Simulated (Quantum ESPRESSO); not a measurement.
## SrMn2P2: parallel and opposed starts

A self-consistent run ends on one state, which hangs on the start. Several orders of SrMn2P2 are started in Quantum ESPRESSO and their energies compared.

Calculated with Quantum ESPRESSO 7.5; LDA; plane waves with GBRV 1.5 LDA potentials, no spin-orbit coupling.

### 1. The starting structure

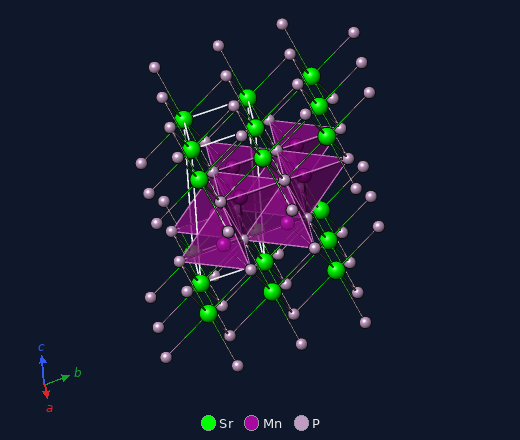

Start, viewed slightly off an axis; strontium green, manganese purple, phosphorus pink. 2×2×1 cells are drawn. Some periodic images of atoms are drawn too.

The cell comes from Materials Project 2023-11-01, a database of computed structures, and need not be the stable phase.

### 2. Start 1: ferro ++

The signs are those of the starting moments on the seeded atoms, the atoms that are given a moment.

The input, pw.in:

```
&CONTROL
  calculation = 'scf'
  prefix = 'pwscf'
  outdir = './tmp'
  pseudo_dir = './pseudo'
  disk_io = 'nowf'
/
&SYSTEM
  ibrav = 0
  nat = 5
  ntyp = 3
  ecutwfc = 40
  ecutrho = 280
  nbnd = 38
  occupations = 'smearing'
  smearing = 'fd'
  degauss = 0.00734986
  nspin = 2
  starting_magnetization(1) = 0
  starting_magnetization(2) = 0.2333
  starting_magnetization(3) = 0
/
&ELECTRONS
  conv_thr = 1d-08
  electron_maxstep = 150
  mixing_beta = 0.3
/
ATOMIC_SPECIES
Sr     87.6200 sr_lda_v1.uspp.F.UPF
Mn     54.9380 mn_lda_v1.5.uspp.F.UPF
P      30.9738 p_lda_v1.5.uspp.F.UPF
CELL_PARAMETERS angstrom
   3.8517263772    0.0000000000    0.0000000000
  -1.9258631886    3.3356928911    0.0000000000
   0.0000000000    0.0000000000    7.1257470000
ATOMIC_POSITIONS crystal
Sr      0.0000000000    0.0000000000    0.0000000000
Mn      0.6666666700    0.3333333300    0.3877740000
Mn      0.3333333300    0.6666666700    0.6122260000
P       0.6666666700    0.3333333300    0.7059410000
P       0.3333333300    0.6666666700    0.2940590000
K_POINTS automatic
8 8 4 0 0 0
```

Run with:

```bash
$ OMP_NUM_THREADS=1 mpirun -n 4 pw.x -nk 4 -in pw.in > pw.out
```

The log of the run:

```text
Program PWSCF v.7.5 starts

     Message from routine setup:
     using ibrav=0 with symmetry is DISCOURAGED, use correct ibrav instead

     K-points division:     npool     =       4
     Subspace diagonalization in iterative solution of the eigenvalue problem:

     G-vector sticks info
     --------------------
     sticks:   dense  smooth     PW     G-vecs:    dense   smooth      PW
     Sum        1027     583    169                49013    21181    3401

     Using Slab Decomposition

     bravais-lattice index     =            0
     lattice parameter (alat)  =       7.2787  a.u.
     unit-cell volume          =     617.8293 (a.u.)^3
     number of atoms/cell      =            5
     number of atomic types    =            3
     number of electrons       =        50.00
     number of Kohn-Sham states=           38
     kinetic-energy cutoff     =      40.0000  Ry
     charge density cutoff     =     280.0000  Ry
     scf convergence threshold =      1.0E-08
     mixing beta               =       0.3000
     number of iterations used =            8  plain     mixing
     Exchange-correlation=  SLA  PZ   NOGX NOGC
                           (   1   1   0   0   0   0   0)

     celldm(1)=   7.278708  celldm(2)=   0.000000  celldm(3)=   0.000000
     celldm(4)=   0.000000  celldm(5)=   0.000000  celldm(6)=   0.000000

     crystal axes: (cart. coord. in units of alat)
               a(1) = (   1.000000   0.000000   0.000000 )
               a(2) = (  -0.500000   0.866025   0.000000 )
               a(3) = (   0.000000   0.000000   1.850014 )

     reciprocal axes: (cart. coord. in units 2 pi/alat)
               b(1) = (  1.000000  0.577350 -0.000000 )
               b(2) = (  0.000000  1.154701  0.000000 )
               b(3) = (  0.000000 -0.000000  0.540537 )

     PseudoPot. # 1 for Sr read from file:
     sr_lda_v1.uspp.F.UPF
     Pseudo is Ultrasoft + core correction, Zval = 10.0
     Generated by new atomic code, or converted to UPF format
     Using radial grid of  883 points,  6 beta functions with:
                l(1) =   0
                l(2) =   0
                l(3) =   1
                l(4) =   1
                l(5) =   2
                l(6) =   2
     Q(r) pseudized with  6 coefficients,  rinner =    1.400   1.400   1.400
                                                       1.400   1.400

     PseudoPot. # 2 for Mn read from file:
     mn_lda_v1.5.uspp.F.UPF
     Pseudo is Ultrasoft + core correction, Zval = 15.0
     Generated by new atomic code, or converted to UPF format
     Using radial grid of  859 points,  6 beta functions with:
                l(1) =   0
                l(2) =   0
                l(3) =   1
                l(4) =   1
                l(5) =   2
                l(6) =   2
     Q(r) pseudized with  8 coefficients,  rinner =    0.950   0.950   0.950
                                                       0.950   0.950

     PseudoPot. # 3 for P  read from file:
     p_lda_v1.5.uspp.F.UPF
     Pseudo is Ultrasoft + core correction, Zval =  5.0
     Generated by new atomic code, or converted to UPF format
     Using radial grid of  903 points,  6 beta functions with:
                l(1) =   0
                l(2) =   0
                l(3) =   1
                l(4) =   1
                l(5) =   2
                l(6) =   2
     Q(r) pseudized with  8 coefficients,  rinner =    1.300   1.300   1.300
                                                       1.300   1.300

     atomic species   valence    mass     pseudopotential
     Sr               10.00    87.62000     Sr( 1.00)
     Mn               15.00    54.93800     Mn( 1.00)
     P                 5.00    30.97380     P ( 1.00)

     Starting magnetic structure
     atomic species   magnetization
     Sr              0.000
     Mn              0.233
     P               0.000

     12 Sym. Ops., with inversion, found

   Cartesian axes

     site n.     atom                  positions (alat units)
         1        Sr     tau(   1) = (   0.0000000   0.0000000   0.0000000  )
         2        Mn     tau(   2) = (   0.5000000   0.2886751   0.7173873  )
         3        Mn     tau(   3) = (  -0.0000000   0.5773503   1.1326266  )
         4        P      tau(   4) = (   0.5000000   0.2886751   1.3060006  )
         5        P      tau(   5) = (  -0.0000000   0.5773503   0.5440132  )

     number of k points=    35  Fermi-Dirac smearing, width (Ry)=  0.0073
                       cart. coord. in units 2pi/alat
        k(    1) = (   0.0000000   0.0000000   0.0000000), wk =   0.0039062
        k(    2) = (   0.0000000   0.0000000   0.1351341), wk =   0.0078125
        k(    3) = (   0.0000000   0.0000000  -0.2702683), wk =   0.0039062
        k(    4) = (   0.0000000   0.1443376   0.0000000), wk =   0.0234375
        k(    5) = (   0.0000000   0.1443376   0.1351341), wk =   0.0234375
        [... 30 further k-points ...]

     Dense  grid:    49013 G-vectors     FFT dimensions: (  40,  40,  72)

     Smooth grid:    21181 G-vectors     FFT dimensions: (  30,  30,  60)

     Check: negative core charge=   -0.000029
     Generating pointlists ...
     new r_m :   0.3272 (alat units)  2.3818 (a.u.) for type    1
     new r_m :   0.2428 (alat units)  1.7673 (a.u.) for type    2
     new r_m :   0.2428 (alat units)  1.7673 (a.u.) for type    3

     Initial potential from superposition of free atoms

     starting charge      48.9725, renormalised to      50.0000

     negative rho (up, down):  3.286E-02 3.287E-02
     Starting wfcs are   47 randomized atomic wfcs

     Self-consistent Calculation

     iteration #  1     ecut=    40.00 Ry     beta= 0.30
     Davidson diagonalization with overlap
     ethr =  1.00E-02,  avg # of iterations =  3.9

     negative rho (up, down):  3.259E-02 3.260E-02

     total energy              =    -523.53596560 Ry
     estimated scf accuracy    <       1.83417093 Ry

     total magnetization       =     4.48 Bohr mag/cell
     absolute magnetization    =     4.84 Bohr mag/cell

     iteration #  2     ecut=    40.00 Ry     beta= 0.30
     Davidson diagonalization with overlap
     ethr =  3.67E-03,  avg # of iterations =  2.4

     negative rho (up, down):  3.256E-02 3.258E-02

     total energy              =    -523.69138720 Ry
     estimated scf accuracy    <       1.45684543 Ry

     total magnetization       =     4.41 Bohr mag/cell
     absolute magnetization    =     4.98 Bohr mag/cell

     iteration #  3     ecut=    40.00 Ry     beta= 0.30
     Davidson diagonalization with overlap
     ethr =  2.91E-03,  avg # of iterations =  1.3

     negative rho (up, down):  3.261E-02 3.264E-02

     total energy              =    -523.89643891 Ry
     estimated scf accuracy    <       0.49939576 Ry

     total magnetization       =     4.58 Bohr mag/cell
     absolute magnetization    =     5.08 Bohr mag/cell

     [... further iterations left out ...]

     iteration # 11     ecut=    40.00 Ry     beta= 0.30
     Davidson diagonalization with overlap
     ethr =  9.95E-09,  avg # of iterations =  2.8

     negative rho (up, down):  3.314E-02 3.320E-02

     total energy              =    -523.95334516 Ry
     estimated scf accuracy    <       0.00000390 Ry

     total magnetization       =     3.61 Bohr mag/cell
     absolute magnetization    =     4.04 Bohr mag/cell

     iteration # 12     ecut=    40.00 Ry     beta= 0.30
     Davidson diagonalization with overlap
     ethr =  7.81E-09,  avg # of iterations =  1.3

     negative rho (up, down):  3.315E-02 3.320E-02

     total energy              =    -523.95334556 Ry
     estimated scf accuracy    <       0.00000014 Ry

     total magnetization       =     3.61 Bohr mag/cell
     absolute magnetization    =     4.04 Bohr mag/cell

     iteration # 13     ecut=    40.00 Ry     beta= 0.30
     Davidson diagonalization with overlap
     ethr =  2.79E-10,  avg # of iterations =  5.1

     negative rho (up, down):  3.315E-02 3.321E-02

     total energy              =    -523.95334565 Ry
     estimated scf accuracy    <       0.00000004 Ry

     total magnetization       =     3.61 Bohr mag/cell
     absolute magnetization    =     4.04 Bohr mag/cell

     iteration # 14     ecut=    40.00 Ry     beta= 0.30
     Davidson diagonalization with overlap
     ethr =  8.66E-11,  avg # of iterations =  2.2

     negative rho (up, down):  3.315E-02 3.320E-02

     Magnetic moment per site  (integrated on atomic sphere of radius R)
     atom   1 (R=0.327)  charge=  8.0890  magn= -0.0035
     atom   2 (R=0.243)  charge= 12.8414  magn=  1.7248
     atom   3 (R=0.243)  charge= 12.8414  magn=  1.7248
     atom   4 (R=0.243)  charge=  2.6617  magn= -0.0653
     atom   5 (R=0.243)  charge=  2.6617  magn= -0.0653

     End of self-consistent calculation

     [... lines left out ...]
     the Fermi energy is    10.5977 ev

!    total energy              =    -523.95334566 Ry
     estimated scf accuracy    <          3.5E-09 Ry
     smearing contrib. (-TS)   =      -0.00947582 Ry
     internal energy E=F+TS    =    -523.94386984 Ry

     The total energy is F=E-TS. E is the sum of the following terms:
     one-electron contribution =    -350.04782404 Ry
     hartree contribution      =     193.80738227 Ry
     xc contribution           =     -82.68350063 Ry
     ewald contribution        =    -285.01992744 Ry

     total magnetization       =     3.61 Bohr mag/cell
     absolute magnetization    =     4.04 Bohr mag/cell

     convergence has been achieved in  14 iterations

=------------------------------------------------------------------------------=
   JOB DONE.
=------------------------------------------------------------------------------=
```

Elapsed: 82 s, on 4 MPI ranks of Arm Neoverse N1, shared host; peak memory 0.57 GiB.

Spin moment in the atom's sphere by atom:

```
atom  spin moment in the atom's sphere (μB)
 Sr1                                   0.00
 Mn2                                   1.72
 Mn3                                   1.72
  P4                                  -0.07
  P5                                  -0.07
```

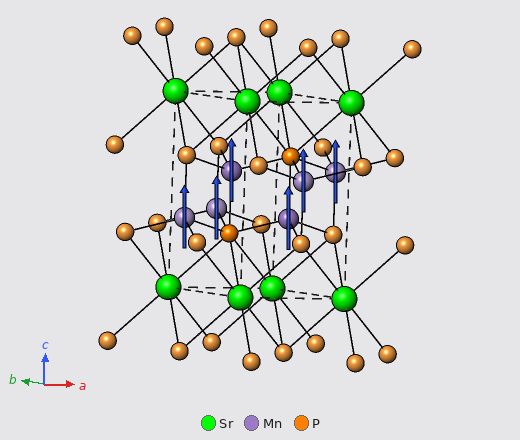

Spin moment in the atom's sphere as arrows, the longest 1.72 μB. Up and down stand for the sign. Arrows give size and sign along the axis of quantisation, drawn up and down the page. Some periodic images of atoms are drawn too.

Read from the output:

| Property | Result |
| --- | --- |
| smearing term TS | 0.1289 eV |
| magnetization | 3.607 μB |
| absolute magnetization | 4.041 μB |
| final state | ferromagnetic |

[end of part 1 of 3]

[Logs and program files are shortened in this print: banners, set-up blocks, solver, clock and traceback lines can be left out without a mark of their own.]

[Logs are printed without paths, hosts, clocks, repeated set-up lines and the standing remarks that a program may print on its own settings, such as how far it seeks lower states.]

[Hosts, paths, dates, database ids (printed as entryN), source tags and the programs' standing remarks are cut or masked in the printed files.]

[Where a cell is said to come from a database of computed structures, the database is the Materials Project.]
